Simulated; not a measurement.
## CaEu3: geometry relaxation (part 1 of 2)

- system: CaEu3 (I4/mmm, 4 atoms in the cell)
- method: DFT r2SCAN + D3(BJ) with three-body term+U, scalar-relativistic, plane waves, PAW, Ueff = 4 eV on Eu f, spin-polarised

The structure derives from a Materials Project entry. It belongs to a series of runs on one base structure; here: volume 46.457 Å³/atom. Figures and captions count atoms from 1; the log counts them from 0 in places.

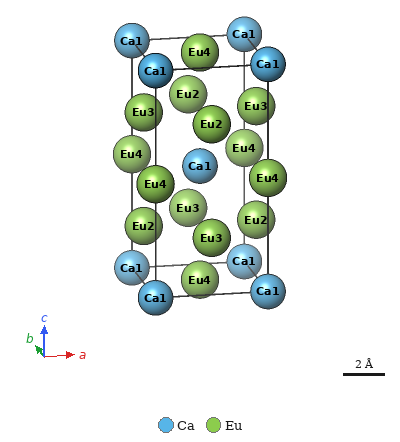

Fig. 1: The structure as given in the input (spheres-only view of the cell 2 times as large as that of the calculation, set on its symmetry axes, seen slightly off an axis; atoms are numbered from 1 in the order of the input). An atom can appear more than once, as a periodic image.

## The input
```yaml
crystal:
  lattice:
    - [-2.8291745397, 2.8291745397, 5.8040671709]
    - [2.8291745397, -2.8291745397, 5.8040671709]
    - [2.8291745397, 2.8291745397, -5.8040671709]
  atoms:
    - { symbol: Ca, position: [0.0, 0.0, 0.0] }
    - { symbol: Eu, position: [0.75, 0.25, 0.5], spin: 7.87 }
    - { symbol: Eu, position: [0.25, 0.75, 0.5], spin: 7.87 }
    - { symbol: Eu, position: [0.5, 0.5, 0.0], spin: -7.79 }
basis:
  ecutwfc: 500
  ecutrho_ratio: 4
kpoints:
  mp_grid: { grid: [8, 8, 8] }
hamiltonian:
  xc: r2scan
  dispersion: d3bjatm
  hubbard:
    sites:
      - { species: Eu, l: f, u_eff: 4.0, starting_ns: start.occupation_matrices }
    ns_hold: { iters: 6 }
scf:
  occupations: { method: gaussian, width: 0.05 }
  lower_state_search: "off"
output:
  forces: true
  stress: true
  eigenvalues: true
  populations: true
magnetization:
  spin_polarized: true
relax:
  f_tol: 0.01
  max_steps: 40
  cell: { stress_tol: 0.1, fix: [volume] }
```

Run as:
```bash
dft run input.yaml --threads 4 --pin off --max-ram 6144MiB --backend cpu --events-out ev --progress --plain --runs-dir out
```

## What the program printed
```
Ca: projections on atomic orbitals take those of the free atom [Ne] 3s2 3p6 4s2, of charge +0.00 (hamiltonian.pseudopotentials.projection_atoms); the dataset's partial waves leave at most 2.9e-7 of an orbital's norm unspanned inside its sphere
Eu: projections on atomic orbitals take those of the free atom [Kr 4d10] 4f7 5s2 5p6 5d0 6s2, of charge +0.00 (hamiltonian.pseudopotentials.projection_atoms); the dataset's partial waves leave at most 1.0e-3 of an orbital's norm unspanned inside its sphere
hamiltonian.hubbard.sites[].starting_ns: atoms 1, 2, 3 take their starting occupation matrices from start.occupation_matrices, whose run converged (SHA-256 )
Engine: dft, x86_64-unknown-linux-gnu
Pseudopotentials: kind: paw
Pseudopotential: Ca, paw, valence charge 10, recommended cutoff 500 eV (meta_gga), Ca.paw
Pseudopotential: Eu, paw, valence charge 17, recommended cutoff 500 eV (meta_gga), Eu.paw
Functional definition: r2SCAN
  parameter k0 = 0.174
  parameter k1 = 0.065
  parameter a1 = 4.9479
  exchange = r2scan_x(k0 = k0, k1 = k1, a1 = a1)
  correlation = r2scan_c
Crystal: 4 atoms, lattice volume = 185.828 Å³
Basis set: ecut = 500 eV, 4741 PW (Γ), exchange–correlation on 216×216×216 points (64 copies of the dense FFT grid, shifted against one another)
Bands: 51, of which v1, the nominal top of the filled ones, is band 31 counted from 1 (30 counted from 0)
Symmetry: 16 space group operations
Space group: I4/mmm (ITA 139), of the structure as read, at distance tolerance 5.7e-5 Å
Magnetic group: BNS 139.531 (UNI 1191), of the structure as read, at distance tolerance 5.7e-5 Å
k-points: 59 of 512
Non-local potential: Ca, projectors of the file, l = 0: 3, l = 1: 2, l = 2: 2
Non-local potential: Eu, projectors of the file, l = 0: 3, l = 1: 2, l = 2: 2, l = 3: 3
PAW form: soft (Blöchl's): semilocal exchange-correlation on the pseudo side does not see the compensation charge
PAW frozen core: Ca, regenerated for the run's functional (the file was generated under x = pbe(κ = 0.804, μ = 0.2195149727645171), c = pbe(β = 0.06672455060314922))
PAW frozen core: Eu, regenerated for the run's functional (the file was generated under x = pbe(κ = 0.804, μ = 0.2195149727645171), c = pbe(β = 0.06672455060314922))
PAW one-centre angular grid: Ca, 302 points (default); XC on 160 Gauss nodes
PAW one-centre angular grid: Eu, 2702 points (default); XC on 160 Gauss nodes
Initial density: superposition of atomic densities (chi_scale 0.1, normalization cell)
Starting moments: Σ|m| = 23.53 μB on 3 of 4 sites
Initial wavefunctions: pseudopotential atomic-orbital guess
Functional: x = r2scan, c = r2scan; τ floored in thin density (d = 2e-4 eV/Å³)
SCF iter   1: F=—  HF=-28150.836266 eV  |F-HF|=—  |Δ(HF+E_count)|=         —  Δρ=2.25e-1 (↑2.25e-1 ↓2.04e-1)  dr2=8.62e0  dr2_τ=1.17e0  dr2_m=7.66e1  M=8.422 μB ∫|m|=23.202 μB  β_m=1.00  ethr=3.10e-3  ⟨swp⟩=10.3  Hψ=30203  notcnv=0  defer=10
preconditioner: auto → Kerker (q_TF=auto, 2.266 Å⁻¹)  [metal: Δε(μ)=0.001 eV  Ē_g=6.322 eV  σ=0.050 eV  W_gap=0.01  n_scr=36 (ndim 8)  ℏωp=14.7 eV  f_vac=0.000  D(μ)=7.79/eV (n_scr^D=68)]
spin=Collinear: Kerker preconditioning applied to the charge; magnetization (m = ρ↑ − ρ↓) channel mixes plain (no charge-response kernel on spin).
SCF iter   2: F=—  HF=-28131.933905 eV  |F-HF|=—  |Δ(HF+E_count)|=    1.89e1  Δρ=4.50e-2 (↑4.50e-2 ↓3.52e-2)  dr2=2.30e0  dr2_τ=1.44e-1  dr2_m=2.17e0  M=8.096 μB ∫|m|=22.602 μB  β_m=1.00  ethr=3.10e-3  ⟨swp⟩=5.0  Hψ=17380  notcnv=0  defer=1353  κ⁻¹=1.0e0(r=1)
SCF iter   3: F=—  HF=-28140.125022 eV  |F-HF|=—  |Δ(HF+E_count)|=    8.19e0  Δρ=7.35e-3 (↑7.35e-3 ↓5.61e-3)  dr2=2.17e-1  dr2_τ=7.41e-3  dr2_m=2.69e-2  M=7.876 μB ∫|m|=22.296 μB  β_m=1.00  ethr=3.10e-3  ⟨swp⟩=3.7  Hψ=12626  notcnv=0  defer=1362  κ⁻¹=8.1e-3(r=2)
SCF iter   4: F=—  HF=-28150.283222 eV  |F-HF|=—  |Δ(HF+E_count)|=    1.02e1  Δρ=4.10e-3 (↑4.10e-3 ↓4.02e-3)  dr2=9.88e-2  dr2_τ=8.37e-3  dr2_m=1.45e-2  M=7.810 μB ∫|m|=22.208 μB  β_m=0.30  ethr=3.55e-4  ⟨swp⟩=3.8  Hψ=12834  notcnv=0  defer=1376  κ⁻¹=1.7e-3(r=3)
SCF iter   5: F=—  HF=-28156.442731 eV  |F-HF|=—  |Δ(HF+E_count)|=    6.16e0  Δρ=6.77e-3 (↑6.77e-3 ↓5.57e-3)  dr2=3.14e-2  dr2_τ=8.22e-3  dr2_m=5.09e-2  M=7.777 μB ∫|m|=22.123 μB  β_m=1.20  ethr=1.62e-4  ⟨swp⟩=4.3  Hψ=10771  notcnv=0  defer=1376
Mixer restart at iter 5: flushing history
spin-set hold released at iteration 5 (site moments contracting): the magnetisation degrees of freedom join the quasi-Newton model from the next iteration; the mixer history was flushed
SCF iter   6: F=—  HF=-28159.378187 eV  |F-HF|=—  |Δ(HF+E_count)|=    2.94e0  Δρ=2.16e-3 (↑2.16e-3 ↓2.12e-3)  dr2=1.26e-2  dr2_τ=6.08e-3  dr2_m=2.63e-3  M=7.765 μB ∫|m|=22.113 μB  β_m=1.20  ethr=5.15e-5  ⟨swp⟩=3.7  Hψ=13852  notcnv=0  defer=1369  κ⁻¹=1.0e0(r=1)
SCF iter   7: F=—  HF=-28160.905348 eV  |F-HF|=—  |Δ(HF+E_count)|=    1.53e0  Δρ=1.75e-3 (↑1.75e-3 ↓1.55e-3)  dr2=7.59e-3  dr2_τ=1.03e-3  dr2_m=2.35e-3  M=7.758 μB ∫|m|=22.094 μB  β_m=1.20  ethr=2.06e-5  ⟨swp⟩=3.3  Hψ=10937  notcnv=0  defer=1369  κ⁻¹=9.6e-2(r=2)
Mixer restart at iter 7: flushing history
SCF iter   8: F=-28162.071990 eV  HF=-28161.942634 eV  |F-HF|=1.29e-1  |Δ(HF+E_count)|=         —  Δρ=9.67e-4 (↑9.67e-4 ↓8.25e-4)  dr2=3.37e-3  dr2_τ=1.23e-4  dr2_m=6.12e-4  M=7.753 μB ∫|m|=22.066 μB  β_m=1.20  ethr=1.24e-5  ⟨swp⟩=3.0  Hψ=13231  notcnv=0  defer=1369
SCF iter   9: F=-28162.077715 eV  HF=-28162.020359 eV  |F-HF|=5.74e-2  |Δ(HF+E_count)|=   7.77e-2  Δρ=7.21e-4 (↑7.21e-4 ↓6.32e-4)  dr2=2.50e-3  dr2_τ=1.13e-4  dr2_m=1.80e-4  M=7.753 μB ∫|m|=22.058 μB  β_m=1.20  ethr=5.52e-6  ⟨swp⟩=2.0  Hψ=8554  notcnv=0  defer=1369  κ⁻¹=1.0e0(r=1)
SCF iter  10: F=-28162.082213 eV  HF=-28162.080132 eV  |F-HF|=2.08e-3  |Δ(HF+E_count)|=   5.98e-2  Δρ=3.83e-4 (↑3.67e-4 ↓3.83e-4)  dr2=1.14e-3  dr2_τ=7.89e-6  dr2_m=1.74e-6  M=7.746 μB ∫|m|=22.043 μB  β_m=1.20  ethr=4.10e-6  ⟨swp⟩=2.0  Hψ=8847  notcnv=0  defer=1369  κ⁻¹=1.0e-1(r=2)
SCF iter  11: F=-28162.082508 eV  HF=-28162.079642 eV  |F-HF|=2.87e-3  |Δ(HF+E_count)|=   4.91e-4  Δρ=2.02e-4 (↑1.56e-4 ↓2.02e-4)  dr2=3.63e-4  dr2_τ=4.20e-6  dr2_m=1.31e-5  M=7.731 μB ∫|m|=22.029 μB  β_m=1.20  ethr=1.87e-6  ⟨swp⟩=2.1  Hψ=8617  notcnv=0  defer=1369  κ⁻¹=3.5e-2(r=3)
SCF iter  12: F=-28162.082874 eV  HF=-28162.081436 eV  |F-HF|=1.44e-3  |Δ(HF+E_count)|=   1.79e-3  Δρ=1.34e-4 (↑1.11e-4 ↓1.34e-4)  dr2=1.61e-4  dr2_τ=2.62e-6  dr2_m=2.04e-6  M=7.715 μB ∫|m|=22.021 μB  β_m=1.20  ethr=5.95e-7  ⟨swp⟩=2.2  Hψ=8653  notcnv=0  defer=1369  κ⁻¹=6.9e-3(r=4)
SCF iter  13: F=-28162.083160 eV  HF=-28162.083154 eV  |F-HF|=6.01e-6  |Δ(HF+E_count)|=   1.72e-3  Δρ=8.02e-5 (↑7.44e-5 ↓8.02e-5)  dr2=6.81e-5  dr2_τ=2.32e-7  dr2_m=1.65e-6  M=7.697 μB ∫|m|=22.017 μB  β_m=1.20  ethr=2.64e-7  ⟨swp⟩=3.0  Hψ=9591  notcnv=0  defer=1369  κ⁻¹=3.8e-3(r=5)
SCF iter  14: F=-28162.083258 eV  HF=-28162.082694 eV  |F-HF|=5.64e-4  |Δ(HF+E_count)|=   4.60e-4  Δρ=5.52e-5 (↑4.48e-5 ↓5.52e-5)  dr2=4.51e-5  dr2_τ=3.76e-7  dr2_m=2.46e-7  M=7.688 μB ∫|m|=22.015 μB  β_m=1.20  ethr=1.12e-7  ⟨swp⟩=2.9  Hψ=9783  notcnv=0  defer=1369  κ⁻¹=8.4e-4(r=6)
SCF iter  15: F=-28162.083250 eV  HF=-28162.082457 eV  |F-HF|=7.93e-4  |Δ(HF+E_count)|=   2.37e-4  Δρ=3.73e-5 (↑3.73e-5 ↓3.71e-5)  dr2=1.04e-5  dr2_τ=9.76e-7  dr2_m=5.45e-7  M=7.682 μB ∫|m|=22.011 μB  β_m=1.20  ethr=7.40e-8  ⟨swp⟩=3.0  Hψ=10925  notcnv=0  defer=1369  κ⁻¹=5.0e-4(r=7)
SCF iter  16: F=-28162.083197 eV  HF=-28162.081659 eV  |F-HF|=1.54e-3  |Δ(HF+E_count)|=   7.98e-4  Δρ=4.61e-5 (↑4.12e-5 ↓4.61e-5)  dr2=9.23e-6  dr2_τ=1.17e-6  dr2_m=8.83e-7  M=7.678 μB ∫|m|=22.009 μB  β_m=1.20  ethr=1.70e-8  ⟨swp⟩=2.9  Hψ=8338  notcnv=0  defer=1369  κ⁻¹=2.4e-4(r=8)
SCF iter  17: F=-28162.083331 eV  HF=-28162.083332 eV  |F-HF|=4.94e-7  |Δ(HF+E_count)|=   1.67e-3  Δρ=1.23e-5 (↑1.23e-5 ↓9.72e-6)  dr2=6.98e-7  dr2_τ=8.74e-9  dr2_m=4.86e-8  M=7.678 μB ∫|m|=22.011 μB  β_m=1.20  ethr=1.51e-8  ⟨swp⟩=3.0  Hψ=11646  notcnv=0  defer=1369  κ⁻¹=2.6e-4(r=8)
SCF iter  18: F=-28162.083327 eV  HF=-28162.083291 eV  |F-HF|=3.62e-5  |Δ(HF+E_count)|=   4.03e-5  Δρ=8.66e-6 (↑6.98e-6 ↓8.66e-6)  dr2=7.50e-8  dr2_τ=4.97e-8  dr2_m=7.41e-8  M=7.679 μB ∫|m|=22.012 μB  β_m=1.20  ethr=1.64e-10  ⟨swp⟩=33.5  Hψ=67477  notcnv=0  κ⁻¹=6.7e-5(r=8)
SCF iter  19: F=-28162.083332 eV  HF=-28162.083331 eV  |F-HF|=4.10e-7  |Δ(HF+E_count)|=   4.00e-5  Δρ=2.68e-6 (↑2.41e-6 ↓2.68e-6)  dr2=3.13e-8  dr2_τ=1.58e-9  dr2_m=3.03e-9  M=7.679 μB ∫|m|=22.011 μB  β_m=1.20  ethr=1.23e-10  ⟨swp⟩=10.6  Hψ=30277  notcnv=0  κ⁻¹=5.8e-5(r=8)
SCF iter  20: F=-28162.083332 eV  HF=-28162.083332 eV  |F-HF|=2.37e-9  |Δ(HF+E_count)|=   4.83e-7  Δρ=1.55e-6 (↑1.55e-6 ↓1.48e-6)  dr2=1.45e-8  dr2_τ=1.92e-10  dr2_m=2.78e-10  M=7.679 μB ∫|m|=22.011 μB  ethr=5.13e-11  ⟨swp⟩=6.5  Hψ=18289  notcnv=0
the search or the solves at the SCF's close seem to have found levels that the self-consistency loop had missed (the run counts 1). By its estimate they hold under 1e-12 electrons; where the run keeps them, the occupations were computed again with them
SCF 1 converged in 20 iterations: F = -28162.083332 eV  dr2 = 1.45e-8
  greatest PAW one-centre occupation: 0.999 electrons in one spin orbital (limit 2), on the Eu atom at site 3 (counted from 0), in its partial waves of l = 0
relax step   1: F+E_penalty+E_count = -28162.08333176 eV  Δ(F+E_penalty+E_count) = +0.000e0 eV  max|allowed force component| = 3.469e-18 eV/Å  Δτ_max = 0.0000 Å  P = +0.002 GPa  Ω = 185.828 Å³  fix = [volume]  reactions: volume +0.002 GPa  (20 SCF iters, dr2 threshold 1.00e-7 eV, accepted)
Initial density: handed on by an earlier stage of this run
Starting moments: Σ|m| = 23.53 μB on 3 of 4 sites; this step starts from the density that it was given
Initial wavefunctions: pseudopotential atomic-orbital guess (no wavefunctions were taken with the density)
iter 1 solved again at ethr=6.07e-7 eV; its pass at ethr=3.10e-3 eV (dr2=3.70e-4 eV) is discarded
SCF iter   1: F=—  HF=-28162.083332 eV  |F-HF|=—  |Δ(HF+E_count)|=         —  Δρ=1.37e-6 (↑1.17e-6 ↓1.37e-6)  dr2=1.13e-8  dr2_τ=3.46e-10  dr2_m=3.03e-10  M=7.679 μB ∫|m|=22.011 μB  β_m=1.20  ethr=6.07e-7  ⟨swp⟩=6.0  Hψ=58109  notcnv=0  defer=9
eigensolver tolerance schedule: the retry pair's looser diagonalisation over-reported the residual by 32825.73 of it (diagonalisation noise at an unbounded share of the residual, at the tolerance the schedule requests for it); recorded, not acted on — ethr = c·dr2/N_el stays at c = 1.0e-1
preconditioner: auto → Kerker (q_TF=auto, 2.266 Å⁻¹)  [metal: Δε(μ)=0.024 eV  Ē_g=5.238 eV  σ=0.050 eV  W_gap=0.26  n_scr=36 (ndim 8)  ℏωp=14.7 eV  f_vac=0.000  D(μ)=3.24/eV (n_scr^D=14)]
spin=Collinear: Kerker preconditioning applied to the charge; magnetization (m = ρ↑ − ρ↓) channel mixes plain (no charge-response kernel on spin).
SCF iter   2: F=—  HF=-28162.083332 eV  |F-HF|=—  |Δ(HF+E_count)|=   7.57e-8  Δρ=1.69e-6 (↑1.69e-6 ↓1.14e-6)  dr2=1.27e-8  dr2_τ=1.34e-10  dr2_m=4.05e-10  M=7.679 μB ∫|m|=22.011 μB  β_m=1.20  ethr=1.85e-11  ⟨swp⟩=4.1  Hψ=14786  notcnv=0  defer=4  κ⁻¹=1.0e0(r=1)
SCF iter   3: F=—  HF=-28162.083332 eV  |F-HF|=—  |Δ(HF+E_count)|=  5.75e-10  Δρ=1.46e-6 (↑1.46e-6 ↓1.12e-6)  dr2=1.13e-8  dr2_τ=9.61e-11  dr2_m=1.85e-10  M=7.679 μB ∫|m|=22.011 μB  β_m=1.20  ethr=1.85e-11  ⟨swp⟩=1.0  Hψ=5933  notcnv=0  defer=4  κ⁻¹=1.6e-2(r=2)
SCF iter   4: F=—  HF=-28162.083332 eV  |F-HF|=—  |Δ(HF+E_count)|=   1.81e-9  Δρ=5.92e-7 (↑5.92e-7 ↓3.22e-7)  dr2=1.07e-9  dr2_τ=8.55e-11  dr2_m=2.53e-10  M=7.679 μB ∫|m|=22.011 μB  β_m=1.20  ethr=1.85e-11  ⟨swp⟩=2.0  Hψ=9542  notcnv=0  defer=4  κ⁻¹=1.6e-3(r=3)
SCF iter   5: F=—  HF=-28162.083332 eV  |F-HF|=—  |Δ(HF+E_count)|=  6.88e-10  Δρ=4.02e-7 (↑4.02e-7 ↓2.91e-7)  dr2=5.04e-10  dr2_τ=9.34e-12  dr2_m=2.70e-11  M=7.679 μB ∫|m|=22.011 μB  β_m=1.20  ethr=1.76e-12  ⟨swp⟩=2.0  Hψ=9493  notcnv=0  defer=4  κ⁻¹=1.2e-3(r=4)
SCF iter   6: F=—  HF=-28162.083332 eV  |F-HF|=—  |Δ(HF+E_count)|=  5.42e-10  Δρ=2.48e-7 (↑2.48e-7 ↓2.14e-7)  dr2=2.24e-10  dr2_τ=2.10e-12  dr2_m=3.47e-12  M=7.679 μB ∫|m|=22.011 μB  β_m=1.20  ethr=1.00e-12  ⟨swp⟩=2.0  Hψ=8620  notcnv=0  defer=4  κ⁻¹=1.2e-3(r=5)
SCF iter   7: F=—  HF=-28162.083332 eV  |F-HF|=—  |Δ(HF+E_count)|=  3.64e-10  Δρ=1.14e-7 (↑1.14e-7 ↓6.09e-8)  dr2=3.19e-11  dr2_τ=3.46e-13  dr2_m=3.89e-12  M=7.679 μB ∫|m|=22.011 μB  β_m=1.20  ethr=1.00e-12  ⟨swp⟩=12.3  Hψ=28306  notcnv=0  κ⁻¹=1.1e-3(r=6)
Mixer restart at iter 7: flushing history
SCF iter   8: F=-28162.083332 eV  HF=-28162.083332 eV  |F-HF|=8.00e-11  |Δ(HF+E_count)|=         —  Δρ=1.08e-7 (↑1.08e-7 ↓5.59e-8)  dr2=2.83e-11  dr2_τ=3.02e-13  dr2_m=3.49e-12  M=7.679 μB ∫|m|=22.011 μB  β_m=1.20  ethr=1.00e-12  ⟨swp⟩=1.1  Hψ=5936  notcnv=0
SCF iter   9: F=-28162.083332 eV  HF=-28162.083332 eV  |F-HF|=2.55e-11  |Δ(HF+E_count)|=  5.09e-11  Δρ=6.17e-8 (↑6.17e-8 ↓5.55e-8)  dr2=1.93e-11  dr2_τ=3.07e-13  dr2_m=1.43e-13  M=7.679 μB ∫|m|=22.011 μB  ethr=1.00e-12  ⟨swp⟩=3.8  Hψ=13547  notcnv=0
the search or the solves at the SCF's close seem to have found levels that the self-consistency loop had missed (the run counts 1). By its estimate they hold under 1e-12 electrons; where the run keeps them, the occupations were computed again with them
SCF 2 converged in 9 iterations: F = -28162.083332 eV  dr2 = 1.93e-11
relax step   2: F+E_penalty+E_count = -28162.08333177 eV  Δ(F+E_penalty+E_count) = -5.817e-9 eV  max|allowed force component| = 3.469e-18 eV/Å  Δτ_max = 0.0000 Å  P = +0.002 GPa  Ω = 185.828 Å³  fix = [volume]  reactions: volume +0.002 GPa  stress off target by 3.93e-2 GPa on what of the cell is left free  SCF on the basis re-selected at this cell (its energy is not comparable with the rows above)  (9 SCF iters)
```

A run of the calculation behind this (4 atoms in its input) took 2 min of wall time on 4 threads of Intel Xeon Platinum 8259CL (Skylake/Cascade Lake), with a peak memory of 2.4 GiB. The host was shared, and the program was a development build.
